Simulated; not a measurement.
# Run report: TiRe, elastic-constant calculation (part 1 of 2)

- system: TiRe (2 atoms in the cell)
- method: DFT, r2SCAN, PAW with the program's default frozen-core files, scalar-relativistic; elastic constants from stresses of strained cells, no spin polarisation

The structure derives from an entry of the Crystallography Open Database. It belongs to a series of runs on one base structure; here: at 5 GPa, PAW files. Figures and captions count atoms from 1; the log counts them from 0 in places.

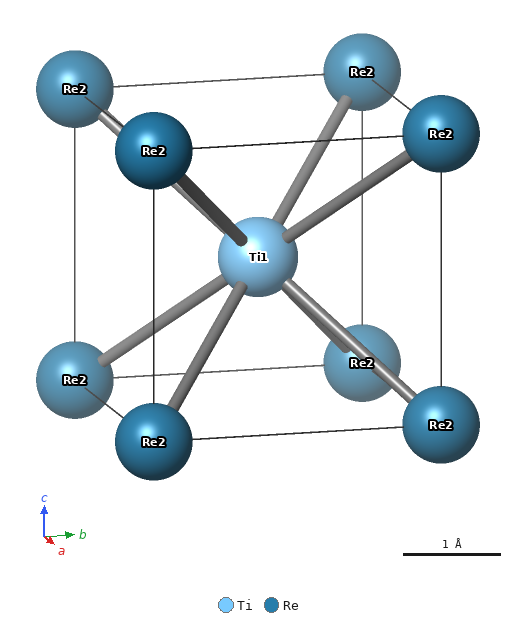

**Figure 1.** The input geometry (ball-and-stick view of the cell of the calculation, seen slightly off an axis; atoms are numbered from 1 in the order of the input).

## Input file
```yaml
crystal:
  lattice:
    - [3.0837887634, 0.0, 0.0]
    - [0.0, 3.0837887634, 0.0]
    - [0.0, 0.0, 3.0837887634]
  atoms:
    - { symbol: Ti, position: [0.5, 0.5, 0.5] }
    - { symbol: Re, position: [0.0, 0.0, 0.0] }
kpoints:
  mp_grid: { grid: [14, 14, 14] }
scf:
  occupations: { method: fermi_dirac, width: 0.1 }
hamiltonian:
  xc: r2scan
  pseudopotentials: { kind: paw }
elastic:
  mode: relaxed_ion
  stencil: four_point
  amplitude: 0.005
```

Run on 1 thread of Intel Xeon (Granite Rapids), 64 GiB of memory available, shared host.

Launched with:
```bash
dft run input.yaml --threads 1 --pin off --max-ram 2560MiB --backend cpu --events-out ev --progress --plain --runs-dir out
```

## What the program printed
```
Engine: dft, x86_64-unknown-linux-gnu
Pseudopotentials: kind: paw
Pseudopotential: Ti, paw, valence charge 12, recommended cutoff 500 eV (meta_gga), Ti.paw
Pseudopotential: Re, paw, valence charge 15, recommended cutoff 500 eV (meta_gga), Re.paw
Functional definition: r2SCAN
  parameter k0 = 0.174
  parameter k1 = 0.065
  parameter a1 = 4.9479
  exchange = r2scan_x(k0 = k0, k1 = k1, a1 = a1)
  correlation = r2scan_c
Crystal: 2 atoms, lattice volume = 29.326 Å³
Basis set: ecut = 500 eV, 739 PW (Γ), exchange–correlation on 96×96×96 points (64 copies of the dense FFT grid, shifted against one another)
Bands: 18, of which v1, the nominal top of the filled ones, is band 14 counted from 1 (13 counted from 0)
Symmetry: 48 space group operations
Space group: Pm-3m (ITA 221), of the structure as read, at distance tolerance 3.1e-5 Å
k-points: 120 of 2744
Non-local potential: Ti, projectors of the file, l = 0: 3, l = 1: 2, l = 2: 3, l = 3: 1
Non-local potential: Re, projectors of the file, l = 0: 3, l = 1: 2, l = 2: 2, l = 3: 1
PAW form: soft (Blöchl's): semilocal exchange-correlation on the pseudo side does not see the compensation charge
PAW frozen core: Ti, regenerated for the run's functional (the file was generated under x = pbe(κ = 0.804, μ = 0.2195149727645171), c = pbe(β = 0.06672455060314922))
PAW frozen core: Re, regenerated for the run's functional (the file was generated under x = pbe(κ = 0.804, μ = 0.2195149727645171), c = pbe(β = 0.06672455060314922))
PAW one-centre angular grid: Ti, 590 points (default); XC on 160 Gauss nodes
PAW one-centre angular grid: Re, 590 points (default); XC on 160 Gauss nodes
Initial density: superposition of atomic densities (neutral atoms: chi_scale 0, normalization atom), corrected by the library's trained network
Initial wavefunctions: pseudopotential atomic-orbital guess
Functional: x = r2scan, c = r2scan; τ floored in thin density (d = 2e-4 eV/Å³)
SCF iter   1: F=—  HF=-13386.081143 eV  |F-HF|=—  |Δ(HF+E_count)|=         —  Δρ=3.20e-2  dr2=4.95e-1  dr2_τ=1.29e-1  ethr=1.77e-3  ⟨swp⟩=4.7  Hψ=9040  notcnv=0
preconditioner: auto → none  [metal: Δε(μ)=0.039 eV  Ē_g=5.456 eV  σ=0.100 eV  W_gap=0.10  n_scr=6 (ndim 8)  ℏωp=22.7 eV  f_vac=0.000  D(μ)=1.45/eV (n_scr^D=18)  sad-step TF]
SCF iter   2: F=—  HF=-13386.075715 eV  |F-HF|=—  |Δ(HF+E_count)|=   5.43e-3  Δρ=1.47e-2  dr2=9.02e-2  dr2_τ=4.49e-2  ethr=1.77e-3  ⟨swp⟩=2.0  Hψ=3606  notcnv=0
SCF iter   3: F=—  HF=-13386.070982 eV  |F-HF|=—  |Δ(HF+E_count)|=   4.73e-3  Δρ=2.66e-3  dr2=5.88e-4  dr2_τ=1.50e-4  ethr=3.34e-4  ⟨swp⟩=2.0  Hψ=3028  notcnv=0
SCF iter   4: F=—  HF=-13386.072248 eV  |F-HF|=—  |Δ(HF+E_count)|=   1.27e-3  Δρ=1.37e-3  dr2=8.61e-4  dr2_τ=4.04e-5  ethr=2.18e-6  ⟨swp⟩=2.0  Hψ=3667  notcnv=0
SCF iter   5: F=—  HF=-13386.072147 eV  |F-HF|=—  |Δ(HF+E_count)|=   1.01e-4  Δρ=1.58e-4  dr2=1.12e-5  dr2_τ=1.21e-6  ethr=2.18e-6  ⟨swp⟩=2.0  Hψ=2473  notcnv=0
SCF iter   6: F=—  HF=-13386.072152 eV  |F-HF|=—  |Δ(HF+E_count)|=   4.88e-6  Δρ=1.58e-4  dr2=1.35e-5  dr2_τ=1.20e-6  ethr=4.15e-8  ⟨swp⟩=2.0  Hψ=2773  notcnv=0
SCF iter   7: F=—  HF=-13386.072150 eV  |F-HF|=—  |Δ(HF+E_count)|=   1.65e-6  Δρ=6.10e-6  dr2=1.17e-8  dr2_τ=1.52e-9  ethr=4.15e-8  ⟨swp⟩=1.9  Hψ=2383  notcnv=0
SCF iter   8: F=—  HF=-13386.072148 eV  |F-HF|=—  |Δ(HF+E_count)|=   2.46e-6  Δρ=6.71e-7  dr2=4.21e-11  dr2_τ=9.88e-12  ethr=4.32e-11  ⟨swp⟩=2.1  Hψ=3180  notcnv=0
SCF iter   9: F=—  HF=-13386.072148 eV  |F-HF|=—  |Δ(HF+E_count)|=  5.28e-11  Δρ=3.51e-7  dr2=5.97e-11  dr2_τ=4.29e-12  ethr=1.56e-13 (applied; sched 1.00e-12)  ⟨swp⟩=2.0  Hψ=3819  notcnv=0
SCF iter  10: F=—  HF=-13386.072148 eV  |F-HF|=—  |Δ(HF+E_count)|=  1.09e-11  Δρ=8.31e-8  dr2=3.15e-12  dr2_τ=2.56e-14  ethr=2.21e-13 (applied; sched 1.00e-12)  ⟨swp⟩=1.6  Hψ=2257  notcnv=0
SCF iter  11: F=-13386.072148 eV  HF=-13386.072148 eV  |F-HF|=3.64e-12  |Δ(HF+E_count)|=  1.82e-12  Δρ=1.41e-8  dr2=8.54e-14  dr2_τ=8.30e-16  ethr=1.00e-12  ⟨swp⟩=3.0  Hψ=7133  notcnv=0
SCF 1 converged in 11 iterations: F = -13386.072148 eV  dr2 = 8.54e-14
  greatest PAW one-centre occupation: 1.001 electrons in one spin orbital (limit 2), on the Ti atom at site 0 (counted from 0), in its partial waves of l = 1
Initial density: handed on by an earlier stage of this run
Initial wavefunctions: those handed on with the density
iter 1 solved again at ethr=1.00e-12 eV; its pass at ethr=3.10e-3 eV (dr2=6.45e-14 eV) is discarded
SCF iter   1: F=—  HF=-13386.072148 eV  |F-HF|=—  |Δ(HF+E_count)|=         —  Δρ=1.42e-8  dr2=8.62e-14  dr2_τ=8.37e-16  ethr=1.00e-12  ⟨swp⟩=1.4  Hψ=10639  notcnv=0
preconditioner: auto → none  [metal: Δε(μ)=0.013 eV  Ē_g=5.317 eV  σ=0.100 eV  W_gap=0.03  n_scr=6 (ndim 8)  ℏωp=22.7 eV  f_vac=0.000  D(μ)=1.47/eV (n_scr^D=18)]
SCF iter   2: F=—  HF=-13386.072148 eV  |F-HF|=—  |Δ(HF+E_count)|=  7.28e-12  Δρ=3.49e-8  dr2=6.40e-13  dr2_τ=5.51e-14  ethr=1.00e-12  ⟨swp⟩=4.3  Hψ=7287  notcnv=0  recentre
SCF iter   3: F=-13386.072148 eV  HF=-13386.072148 eV  |F-HF|=1.82e-12  |Δ(HF+E_count)|=  9.09e-12  Δρ=2.29e-9  dr2=4.64e-16  dr2_τ=9.66e-17  ethr=1.00e-12  ⟨swp⟩=2.9  Hψ=6952  notcnv=0
SCF 2 converged in 3 iterations: F = -13386.072148 eV  dr2 = 4.64e-16
Crystal: 2 atoms, lattice volume = 29.033 Å³
Symmetry: 16 space group operations
k-points: 288 of 2744
iter 1 solved again at ethr=1.65e-6 eV; its pass at ethr=3.10e-3 eV (dr2=4.47e-4 eV) is discarded
SCF iter   1: F=—  HF=-13386.053431 eV  |F-HF|=—  |Δ(HF+E_count)|=         —  Δρ=1.26e-3  dr2=3.91e-4  dr2_τ=6.05e-3  ethr=1.65e-6  ⟨swp⟩=2.1  Hψ=31384  notcnv=0
preconditioner: auto → none  [metal: Δε(μ)=0.003 eV  Ē_g=5.374 eV  σ=0.100 eV  W_gap=0.01  n_scr=6 (ndim 8)  ℏωp=22.9 eV  f_vac=0.000  D(μ)=1.44/eV (n_scr^D=18)]
SCF iter   2: F=—  HF=-13386.059484 eV  |F-HF|=—  |Δ(HF+E_count)|=   6.05e-3  Δρ=1.85e-3  dr2=1.64e-3  dr2_τ=1.64e-4  ethr=1.45e-6  ⟨swp⟩=2.0  Hψ=9164  notcnv=0  recentre
SCF iter   3: F=—  HF=-13386.059283 eV  |F-HF|=—  |Δ(HF+E_count)|=   2.01e-4  Δρ=8.91e-4  dr2=1.48e-4  dr2_τ=8.66e-6  ethr=1.45e-6  ⟨swp⟩=2.0  Hψ=6803  notcnv=0
SCF iter   4: F=—  HF=-13386.059310 eV  |F-HF|=—  |Δ(HF+E_count)|=   2.70e-5  Δρ=3.54e-4  dr2=1.01e-5  dr2_τ=4.17e-6  ethr=5.49e-7  ⟨swp⟩=2.1  Hψ=5865  notcnv=0
SCF iter   5: F=—  HF=-13386.059321 eV  |F-HF|=—  |Δ(HF+E_count)|=   1.09e-5  Δρ=4.87e-5  dr2=3.84e-7  dr2_τ=3.10e-8  ethr=3.72e-8  ⟨swp⟩=2.3  Hψ=7345  notcnv=0
SCF iter   6: F=—  HF=-13386.059320 eV  |F-HF|=—  |Δ(HF+E_count)|=   5.89e-7  Δρ=8.00e-6  dr2=8.58e-9  dr2_τ=1.42e-9  ethr=1.42e-9  ⟨swp⟩=2.3  Hψ=7433  notcnv=0
SCF iter   7: F=—  HF=-13386.059320 eV  |F-HF|=—  |Δ(HF+E_count)|=   6.78e-9  Δρ=2.90e-6  dr2=1.11e-9  dr2_τ=4.41e-10  ethr=3.18e-11  ⟨swp⟩=2.1  Hψ=8492  notcnv=0
SCF iter   8: F=—  HF=-13386.059320 eV  |F-HF|=—  |Δ(HF+E_count)|=  4.77e-10  Δρ=7.84e-7  dr2=8.59e-11  dr2_τ=1.65e-11  ethr=4.09e-12  ⟨swp⟩=2.0  Hψ=7787  notcnv=0
SCF iter   9: F=—  HF=-13386.059320 eV  |F-HF|=—  |Δ(HF+E_count)|=  7.64e-11  Δρ=2.81e-7  dr2=1.40e-11  dr2_τ=1.23e-12  ethr=3.18e-13 (applied; sched 1.00e-12)  ⟨swp⟩=2.3  Hψ=7647  notcnv=0
SCF iter  10: F=—  HF=-13386.059320 eV  |F-HF|=—  |Δ(HF+E_count)|=  1.27e-11  Δρ=1.17e-7  dr2=2.49e-12  dr2_τ=2.97e-13  ethr=5.18e-14 (applied; sched 1.00e-12)  ⟨swp⟩=2.0  Hψ=6608  notcnv=0
SCF iter  11: F=-13386.059320 eV  HF=-13386.059320 eV  |F-HF|=1.82e-12  |Δ(HF+E_count)|=  1.82e-12  Δρ=1.68e-8  dr2=9.35e-14  dr2_τ=9.41e-15  ethr=1.00e-12  ⟨swp⟩=3.0  Hψ=21891  notcnv=0
SCF 3 converged in 11 iterations: F = -13386.059320 eV  dr2 = 9.35e-14
Crystal: 2 atoms, lattice volume = 29.619 Å³
iter 1 solved again at ethr=7.62e-9 eV; its pass at ethr=3.10e-3 eV (dr2=2.06e-6 eV) is discarded
SCF iter   1: F=—  HF=-13386.077759 eV  |F-HF|=—  |Δ(HF+E_count)|=         —  Δρ=1.08e-4  dr2=2.06e-6  dr2_τ=4.02e-6  ethr=7.62e-9  ⟨swp⟩=2.0  Hψ=28306  notcnv=0
preconditioner: auto → none  [metal: Δε(μ)=0.011 eV  Ē_g=5.262 eV  σ=0.100 eV  W_gap=0.03  n_scr=6 (ndim 8)  ℏωp=22.6 eV  f_vac=0.000  D(μ)=1.49/eV (n_scr^D=18)]
SCF iter   2: F=—  HF=-13386.077773 eV  |F-HF|=—  |Δ(HF+E_count)|=   1.38e-5  Δρ=1.39e-4  dr2=9.77e-6  dr2_τ=1.02e-6  ethr=7.62e-9  ⟨swp⟩=2.0  Hψ=8388  notcnv=0  recentre
SCF iter   3: F=—  HF=-13386.077772 eV  |F-HF|=—  |Δ(HF+E_count)|=   1.38e-6  Δρ=4.85e-5  dr2=2.78e-7  dr2_τ=1.48e-7  ethr=7.62e-9  ⟨swp⟩=2.0  Hψ=6789  notcnv=0
SCF iter   4: F=—  HF=-13386.077773 eV  |F-HF|=—  |Δ(HF+E_count)|=   1.00e-6  Δρ=2.21e-5  dr2=1.68e-8  dr2_τ=3.06e-8  ethr=1.03e-9  ⟨swp⟩=2.0  Hψ=5748  notcnv=0
SCF iter   5: F=—  HF=-13386.077773 eV  |F-HF|=—  |Δ(HF+E_count)|=   3.62e-7  Δρ=1.97e-6  dr2=6.25e-10  dr2_τ=1.08e-10  ethr=6.24e-11  ⟨swp⟩=2.0  Hψ=7377  notcnv=0
SCF iter   6: F=—  HF=-13386.077773 eV  |F-HF|=—  |Δ(HF+E_count)|=  5.33e-10  Δρ=6.57e-7  dr2=8.93e-11  dr2_τ=1.25e-11  ethr=2.32e-12  ⟨swp⟩=2.1  Hψ=8134  notcnv=0
SCF iter   7: F=—  HF=-13386.077773 eV  |F-HF|=—  |Δ(HF+E_count)|=  6.91e-11  Δρ=3.47e-7  dr2=2.32e-11  dr2_τ=3.29e-12  ethr=3.31e-13 (applied; sched 1.00e-12)  ⟨swp⟩=2.5  Hψ=7515  notcnv=0
SCF iter   8: F=—  HF=-13386.077773 eV  |F-HF|=—  |Δ(HF+E_count)|=  2.00e-11  Δρ=1.07e-7  dr2=2.43e-12  dr2_τ=2.07e-13  ethr=8.59e-14 (applied; sched 1.00e-12)  ⟨swp⟩=2.1  Hψ=8043  notcnv=0
SCF iter   9: F=—  HF=-13386.077773 eV  |F-HF|=—  |Δ(HF+E_count)|=  5.46e-12  Δρ=4.78e-8  dr2=5.09e-13  dr2_τ=3.41e-14  ethr=9.01e-15 (applied; sched 1.00e-12)  ⟨swp⟩=1.9  Hψ=6712  notcnv=0
SCF iter  10: F=-13386.077773 eV  HF=-13386.077773 eV  |F-HF|=5.46e-12  |Δ(HF+E_count)|=  1.27e-11  Δρ=2.08e-8  dr2=9.72e-14  dr2_τ=6.22e-15  ethr=1.00e-12  ⟨swp⟩=2.7  Hψ=17464  notcnv=0
SCF 4 converged in 10 iterations: F = -13386.077773 eV  dr2 = 9.72e-14
Crystal: 2 atoms, lattice volume = 29.473 Å³
SCF iter   1: F=—  HF=-13386.075829 eV  |F-HF|=—  |Δ(HF+E_count)|=         —  Δρ=8.47e-6  dr2=1.71e-9  dr2_τ=1.92e-10  ethr=1.00e-12  ⟨swp⟩=9.7  Hψ=39369  notcnv=0
preconditioner: auto → none  [metal: Δε(μ)=0.003 eV  Ē_g=5.290 eV  σ=0.100 eV  W_gap=0.01  n_scr=6 (ndim 8)  ℏωp=22.7 eV  f_vac=0.000  D(μ)=1.48/eV (n_scr^D=18)]
SCF iter   2: F=—  HF=-13386.075829 eV  |F-HF|=—  |Δ(HF+E_count)|=   4.83e-8  Δρ=4.62e-6  dr2=2.49e-9  dr2_τ=1.79e-9  ethr=1.00e-12  ⟨swp⟩=2.0  Hψ=11062  notcnv=0
SCF iter   3: F=—  HF=-13386.075829 eV  |F-HF|=—  |Δ(HF+E_count)|=   7.43e-9  Δρ=3.96e-6  dr2=3.01e-9  dr2_τ=1.13e-9  ethr=1.00e-12  ⟨swp⟩=2.1  Hψ=9177  notcnv=0
SCF iter   4: F=—  HF=-13386.075829 eV  |F-HF|=—  |Δ(HF+E_count)|=   8.33e-9  Δρ=1.22e-6  dr2=1.96e-11  dr2_τ=1.31e-10  ethr=1.00e-12  ⟨swp⟩=2.2  Hψ=7884  notcnv=0
SCF iter   5: F=—  HF=-13386.075829 eV  |F-HF|=—  |Δ(HF+E_count)|=   1.52e-9  Δρ=1.14e-7  dr2=7.75e-13  dr2_τ=8.34e-13  ethr=7.27e-14 (applied; sched 1.00e-12)  ⟨swp⟩=2.0  Hψ=7401  notcnv=0
SCF iter   6: F=-13386.075829 eV  HF=-13386.075829 eV  |F-HF|=5.46e-12  |Δ(HF+E_count)|=  5.46e-12  Δρ=1.64e-8  dr2=1.58e-14  dr2_τ=1.75e-14  ethr=1.00e-12  ⟨swp⟩=2.6  Hψ=18320  notcnv=0
SCF 5 converged in 6 iterations: F = -13386.075829 eV  dr2 = 1.58e-14
Crystal: 2 atoms, lattice volume = 29.179 Å³
SCF iter   1: F=—  HF=-13386.066669 eV  |F-HF|=—  |Δ(HF+E_count)|=         —  Δρ=1.84e-5  dr2=2.86e-9  dr2_τ=1.59e-10  ethr=1.00e-12  ⟨swp⟩=10.0  Hψ=40545  notcnv=0
preconditioner: auto → none  [metal: Δε(μ)=0.009 eV  Ē_g=5.344 eV  σ=0.100 eV  W_gap=0.02  n_scr=6 (ndim 8)  ℏωp=22.8 eV  f_vac=0.000  D(μ)=1.45/eV (n_scr^D=18)]
SCF iter   2: F=—  HF=-13386.066669 eV  |F-HF|=—  |Δ(HF+E_count)|=   2.61e-7  Δρ=9.34e-6  dr2=2.35e-9  dr2_τ=7.32e-9  ethr=1.00e-12  ⟨swp⟩=2.0  Hψ=11152  notcnv=0
SCF iter   3: F=—  HF=-13386.066669 eV  |F-HF|=—  |Δ(HF+E_count)|=   6.72e-8  Δρ=6.62e-6  dr2=1.05e-8  dr2_τ=2.83e-9  ethr=1.00e-12  ⟨swp⟩=2.3  Hψ=9421  notcnv=0  recentre
SCF iter   4: F=—  HF=-13386.066669 eV  |F-HF|=—  |Δ(HF+E_count)|=   2.31e-8  Δρ=1.19e-6  dr2=2.18e-11  dr2_τ=1.17e-10  ethr=1.00e-12  ⟨swp⟩=2.1  Hψ=9100  notcnv=0
SCF iter   5: F=—  HF=-13386.066669 eV  |F-HF|=—  |Δ(HF+E_count)|=   1.51e-9  Δρ=1.30e-7  dr2=1.54e-12  dr2_τ=5.50e-13  ethr=8.08e-14 (applied; sched 1.00e-12)  ⟨swp⟩=2.0  Hψ=7380  notcnv=0
SCF iter   6: F=-13386.066669 eV  HF=-13386.066669 eV  |F-HF|=3.64e-12  |Δ(HF+E_count)|=  1.27e-11  Δρ=2.80e-8  dr2=7.08e-14  dr2_τ=4.30e-14  ethr=1.00e-12  ⟨swp⟩=2.9  Hψ=20612  notcnv=0
SCF 6 converged in 6 iterations: F = -13386.066669 eV  dr2 = 7.08e-14
Crystal: 2 atoms, lattice volume = 29.325 Å³
Symmetry: 8 space group operations
k-points: 456 of 2744
iter 1 solved again at ethr=2.55e-6 eV; its pass at ethr=3.10e-3 eV (dr2=6.89e-4 eV) is discarded
```

Run time: the r2SCAN elastic-constant run behind this (2 atoms in its input) took 92 s of wall time on one thread of Intel Xeon 6975P-C (Granite Rapids). The machine was shared, and the program was a development build.
